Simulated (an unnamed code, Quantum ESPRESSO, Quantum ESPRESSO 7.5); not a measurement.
# K(110), 5 layers against a metal electrode

Aim: potential against charge for K(110), 5 layers facing a metal electrode, and the capacitance that follows.

Main program and level: Quantum ESPRESSO 7.5; plane-wave DFT, PBE, GBRV ultrasoft pseudopotentials (geometry by the unnamed code with PAW datasets; geometry under PBE).

Experimental background.

For K (polycrystalline sample, no single face), “Anisotropic work function of elemental crystals” (2019, arxiv:1902.07811) quotes earlier work: work function, loosely compared (polycrystalline sample, no single face) 2.29 eV.

### Step 1. The structure

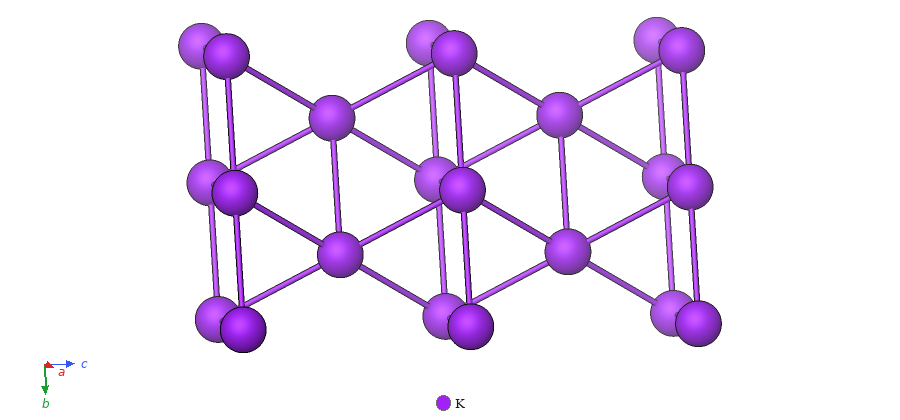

The starting structure, seen from the side, with the c axis across the page (potassium purple). 1×2×1 cells are drawn. Some periodic images of atoms are drawn too.

The cell holds 5 atoms: 5 K. Its edges and angles: a = 4.529 Å, b = 4.529 Å, c = 29.793 Å, α = 90.0°, β = 90.0°, γ = 70.5°. It derives from K. Vacuum lies along c.

### Step 2. Relaxation with the unnamed code

The geometry comes first, from a plane-wave PAW code, so that the later runs on this slab share one structure.

File input.yaml:

```yaml
crystal:
  lattice:
    - [3.6981684656, -2.615, 0.0]
    - [3.6981684656, 2.615, 0.0]
    - [0.0, 0.0, 29.7926738624]
  atoms:
    - { symbol: K, position: [0.0, 0.0, 0.2517397409] }
    - { symbol: K, position: [0.5, 0.5, 0.3758698705] }
    - { symbol: K, position: [0.0, 0.0, 0.5] }
    - { symbol: K, position: [0.5, 0.5, 0.6241301295] }
    - { symbol: K, position: [0.0, 0.0, 0.7482602591] }
kpoints:
  mp_grid: { grid: [6, 6, 1] }
hamiltonian:
  xc: pbe
scf:
  occupations: { method: fermi_dirac, width: 0.1 }
  convergence: { dr2_threshold: 1.0e-08 }
efield:
  axis: 3
  dipole_correction: true
  ramp_position: 0.97
  ramp_width: 0.04
relax:
  f_tol: 0.01
  constraints: [{ sites: [0, 1, 2] }]
output:
  write_potential: true
  write_density: true
  volumetric_format: npy
```

Launch:

```bash
dft run input.yaml --threads 4 --pin off --max-ram 8192MiB --backend cpu --events-out ev --progress --plain --runs-dir out
```

Numbers of over 12 decimals in the logs are rounded to 6 here.

Log:

```text
Engine: dft, aarch64-unknown-linux-gnu
Pseudopotentials: kind: paw
Pseudopotential: K, paw, valence charge 9, recommended cutoff 420 eV (normal), K.paw
Functional definition: PBE
  parameter kappa = 0.804
  parameter beta = 0.066725
  exchange = pbe_x(kappa = kappa, mu = beta*pi^2/3)
  correlation = pbe_c(beta = beta)
Crystal: 5 atoms, lattice volume = 576.233 Å³
Basis set: ecut = 420 eV, 11335 PW (Γ), exchange–correlation on 64×64×400 points (8 copies of the dense FFT grid, shifted against one another)
Bands: 28, of which v1, the nominal top of the filled ones, is band 23 counted from 1 (22 counted from 0)
Symmetry: 4 space group operations
k-points: 13 of 36
Non-local potential: K, projectors of the file, l = 0: 3, l = 1: 2, l = 2: 2
PAW form: soft (Blöchl's): semilocal exchange-correlation on the pseudo side does not see the compensation charge
PAW one-centre angular grid: K, 110 points (default); XC on 64 Gauss nodes
Initial density: superposition of atomic densities (neutral atoms: chi_scale 0, normalization atom), corrected by the library's trained network
Initial wavefunctions: pseudopotential atomic-orbital guess
Functional: x = pbe(κ = 0.804, μ = 0.219515), c = pbe(β = 0.066725)
SCF iter   1: F=—  HF=-7688.712234 eV  |F-HF|=—  |Δ(HF+E_count)|=         —  Δρ=7.19e-4  dr2=2.29e-1  ethr=1.77e-3  p=0.003 e·Å  D=8.13e-4 V/Å  ΔV_dip=-0.02 eV  dr2_dipole=1.71e-3  V_vac-E_F(+/−)=2.57/2.59 eV  ⟨swp⟩=10.0  Hψ=1835  notcnv=0
efield: sawtooth ramp at fractional position 0.9700 (set: `efield.ramp_position`, or a place that a band, a saddle search or an elastic batch's reference lends), width 0.0400; the density the first Hamiltonian is built on has a dipole p = 0.003 e·Å; the dipole correction subtracts the counter field D = 8.13e-4 V/Å, which shifts the + side's vacuum level by -0.02 eV against the − side's; the planar-averaged density in the ramp window peaks in size at 6.5e-5 e/Å³
preconditioner: auto → LDOS  [metal: Δε(μ)=0.044 eV  Ē_g=1.854 eV  σ=0.100 eV  W_gap=0.11  n_scr=62 (ndim 8)  ℏωp=3.5 eV  f_vac=0.345  D(μ)=4.90/eV (n_scr^D=10)  β→1.0]
SCF iter   2: F=—  HF=-7688.703452 eV  |F-HF|=—  |Δ(HF+E_count)|=   8.78e-3  Δρ=2.53e-4  dr2=6.26e-3  ethr=5.09e-4  p=0.000 e·Å  D=1.38e-4 V/Å  ΔV_dip=-0.00 eV  dr2_dipole=1.01e-5  V_vac-E_F(+/−)=2.43/2.44 eV  ⟨swp⟩=1.2  Hψ=470  notcnv=0
SCF iter   3: F=—  HF=-7688.703388 eV  |F-HF|=—  |Δ(HF+E_count)|=   6.43e-5  Δρ=2.56e-4  dr2=4.41e-4  ethr=1.39e-5  p=0.000 e·Å  D=4.53e-5 V/Å  ΔV_dip=-0.00 eV  dr2_dipole=6.86e-8  V_vac-E_F(+/−)=2.40/2.40 eV  ⟨swp⟩=2.6  Hψ=541  notcnv=0
SCF iter   4: F=—  HF=-7688.703291 eV  |F-HF|=—  |Δ(HF+E_count)|=   9.67e-5  Δρ=5.60e-5  dr2=5.92e-5  ethr=9.79e-7  p=0.000 e·Å  D=3.86e-5 V/Å  ΔV_dip=-0.00 eV  dr2_dipole=6.04e-7  V_vac-E_F(+/−)=2.39/2.40 eV  ⟨swp⟩=2.0  Hψ=564  notcnv=0
SCF iter   5: F=—  HF=-7688.703295 eV  |F-HF|=—  |Δ(HF+E_count)|=   3.49e-6  Δρ=2.07e-5  dr2=4.67e-6  ethr=1.32e-7  p=0.000 e·Å  D=5.01e-5 V/Å  ΔV_dip=-0.00 eV  dr2_dipole=1.84e-10  V_vac-E_F(+/−)=2.39/2.39 eV  ⟨swp⟩=2.1  Hψ=527  notcnv=0
SCF iter   6: F=—  HF=-7688.703298 eV  |F-HF|=—  |Δ(HF+E_count)|=   3.57e-6  Δρ=4.18e-6  dr2=4.31e-7  ethr=1.04e-8  p=0.000 e·Å  D=5.12e-5 V/Å  ΔV_dip=-0.00 eV  dr2_dipole=1.23e-8  V_vac-E_F(+/−)=2.39/2.39 eV  ⟨swp⟩=2.0  Hψ=626  notcnv=0
SCF iter   7: F=—  HF=-7688.703298 eV  |F-HF|=—  |Δ(HF+E_count)|=   9.15e-8  Δρ=1.37e-6  dr2=7.64e-8  ethr=9.59e-10  p=0.000 e·Å  D=4.96e-5 V/Å  ΔV_dip=-0.00 eV  dr2_dipole=2.57e-11  V_vac-E_F(+/−)=2.39/2.39 eV  ⟨swp⟩=3.0  Hψ=665  notcnv=0
SCF iter   8: F=—  HF=-7688.703298 eV  |F-HF|=—  |Δ(HF+E_count)|=   5.34e-9  Δρ=1.12e-6  dr2=1.22e-8  ethr=1.70e-10  p=0.000 e·Å  D=4.94e-5 V/Å  ΔV_dip=-0.00 eV  dr2_dipole=5.32e-12  V_vac-E_F(+/−)=2.39/2.39 eV  ⟨swp⟩=2.0  Hψ=574  notcnv=0
SCF iter   9: F=-7688.703298 eV  HF=-7688.703298 eV  |F-HF|=3.13e-10  |Δ(HF+E_count)|=   1.99e-9  Δρ=1.87e-7  dr2=1.46e-9  ethr=2.22e-11  p=0.000 e·Å  D=4.94e-5 V/Å  ΔV_dip=-0.00 eV  dr2_dipole=3.20e-11  V_vac-E_F(+/−)=2.39/2.39 eV  ⟨swp⟩=8.2  Hψ=2039  notcnv=0
WARN: efield: at this solve's end the planar-averaged density reaches 2.21e-5 e/Å³ inside the ramp window [0.9364, 0.0436] (bound 1e-5 e/Å³); the window's nearer edge stands 5.61 Å from this solve's nearest atom along the axis. Its work functions, free energy, forces, stress, dipole, levels and responses can be off, and this figure does not tell by how much. A short vacuum, a low `basis.ecutwfc` or `basis.ecutrho_ratio` and negative occupations (`scf.occupations.method`) can put density there. See the manual's quickstart, § The vacuum guard
SCF 1 converged in 9 iterations: F = -7688.703298 eV  dr2 = 1.46e-9
  greatest PAW one-centre occupation: 0.988 electrons in one spin orbital (limit 2), on the K atom at site 4 (counted from 0), in its partial waves of l = 0
relax step   1: F+E_penalty+E_count = -7688.70329833 eV  Δ(F+E_penalty+E_count) = +0.000e0 eV  max|allowed force component| = 6.433e-3 eV/Å  Δτ_max = 0.0000 Å  (9 SCF iters, accepted)
NSCF: frozen V_eff on 13 k-points
the band table was solved once a step of the walk had ended and its energy, with any forces and stress, was formed, with the checks that follow a solve (2024 applications of the Hamiltonian). They found nothing against the state; the energy, forces and stress were not computed again (output.eigenvalues in the input reference)
WARN: The output density's exchange-correlation potential varies sharply where the density is thin. Do not read a vacuum level from v_tot or v_xc, or from such a field of the output density. On a cell that repeats whose density bears no net charge and no dipole along the vacuum's axis use v_es (v_loc + v_h of the components); under efield.dipole_correction with no amplitude use v_es + v_field, which holds any externa [...]
SCF converged after 9 iterations
Free energy (F): -7688.703298 eV
Harris-Foulkes:  -7688.703298 eV  (|F-HF|=3.13e-10)
Internal energy: -7688.546032 eV  (E = F + TS)
E sigma→0 (E₀):  -7688.624665 eV
Entropy (-TS):   -0.157266 eV (-31.453 meV/atom)
Fermi energy:    0.326565 eV
Dipole field:    D = 0.000054 V/Å  (p = 0.000172 e·Å, saw-weighted, corrected)
Work function:   Φ+ = 2.3876 eV   Φ− = 2.3895 eV
Levels:          The Fermi level and band energies are counted from a zero that moves with the ramp; work functions are not
Vacuum region:   at the solve's end the planar-averaged density reaches 2.21e-5 e/Å³ inside the ramp window [0.9364, 0.0436] (bound 1e-5 e/Å³)
--- Per-component energies (eV) ---
  E_band       = -781.822291
  E_kinetic    = 1261.057453
  E_local      = -10885.566910  (includes V_loc(G=0)·N_el)
  E_nonlocal   = 64.775119
  E_hartree    = 4868.706693
  E_xc         = -668.631090
  E_vxc        = -814.986687  (∫ρ·V_xc dr)
  E_paw        = -3909.259029  (= ΣΔE_a)
  E_vpaw       = -144.511101  (= ΣTr[D̂ρ^β])
  E_aug_tail   = -0.000017  (compensation charges beyond the density's cutoff)
  E_efield     = 0.000000  (sawtooth field / dipole correction)
  E_vefield    = -0.000722  (∫n·V_field dr)
  E_ewald      = 1580.371749
  E_smearing   = -0.157266  (= −TS)
  E_closure    = 0.000000  (closes the sum)
  Σ components = -7688.703298   (vs F -7688.703298, Δ=0.00e0)
--- Forces (eV/Å), atoms counted from 1 ---
  atom   1  K      0.00000000     0.00000000    -0.00643047
  atom   2  K      0.00000000     0.00000000    -0.00544022
  atom   3  K      0.00000000     0.00000000    -0.00000023
  atom   4  K      0.00000000     0.00000000     0.00543768
  atom   5  K      0.00000000     0.00000000     0.00643283
  max |Σ_I F_I| component: 3.96e-7 eV/Å
--- Band table (eV; the first three rows and the last of 13) ---
  k-point 0: bands = [... 19 lower, -15.2346, -1.7939, -1.5408, -1.1028, -0.5182, 0.1553, 0.9676, 1.4507, ... 1 higher]
  k-point 1: bands = [... 19 lower, -15.2388, -1.5324, -1.2836, -0.8515, -0.2732, 0.3936, 1.1211, 1.6535, ... 1 higher]
  k-point 2: bands = [... 19 lower, -15.2398, -0.7837, -0.5496, -0.1390, 0.4156, 1.0533, 1.5729, 1.6641, ... 1 higher]
  k-point 12: bands = [... 19 lower, -15.2457, 0.8502, 1.0564, 1.1037, 1.1784, 1.4131, 1.4931, 1.7345, ... 1 higher]
--- Relaxed structure (1 steps of the walk, 1 accepted, 0 SCFs on fresh bases) ---
  F+E_penalty+E_count = -7688.70329833 eV   max|allowed force component| = 6.433e-3 eV/Å
  atoms:
    - { symbol: K, position: [0.0, 0.0, 0.2517397409] }
    - { symbol: K, position: [0.5, 0.5, 0.3758698705] }
    - { symbol: K, position: [0.0, 0.0, 0.5] }
    - { symbol: K, position: [0.5, 0.5, 0.6241301295] }
    - { symbol: K, position: [0.0, 0.0, 0.7482602591] }
```

Elapsed: 4.7 s, on 4 threads of Arm Neoverse V2, shared host; peak memory 0.77 GiB; 18 s of CPU time.

No atom moved by 0.005 Å in the relaxation.

 Held were the atoms numbered 1, 2 and 3; the forces quoted are those on the free ones.

This step gave:

| Quantity | Value |
| --- | --- |
| free energy | -7688.7033 eV |
| energy at zero smearing | -7688.6247 eV |
| smearing term TS | 0.1573 eV |
| Fermi energy | 0.3266 eV |
| symmetry operations | 4 |
| work function of the upper face | 2.388 eV |
| work function of the lower face | 2.389 eV |
| dipole along the normal | 1.72e-4 e·Å |

(Part 1 of 5 ends here.)

[Logs are printed without paths, hosts, clocks, repeated set-up lines and the standing remarks that a program may print on its own settings, such as how far it seeks lower states.]

[Hosts, paths, dates, database ids (printed as entryN), source tags and the programs' standing remarks are cut or masked in the printed files.]

[Maps of the electrostatic potential energy from the unnamed code leave out the sawtooth potential of an applied field or a dipole correction, so their vacuum need not be flat; planar profiles and work functions include it.]
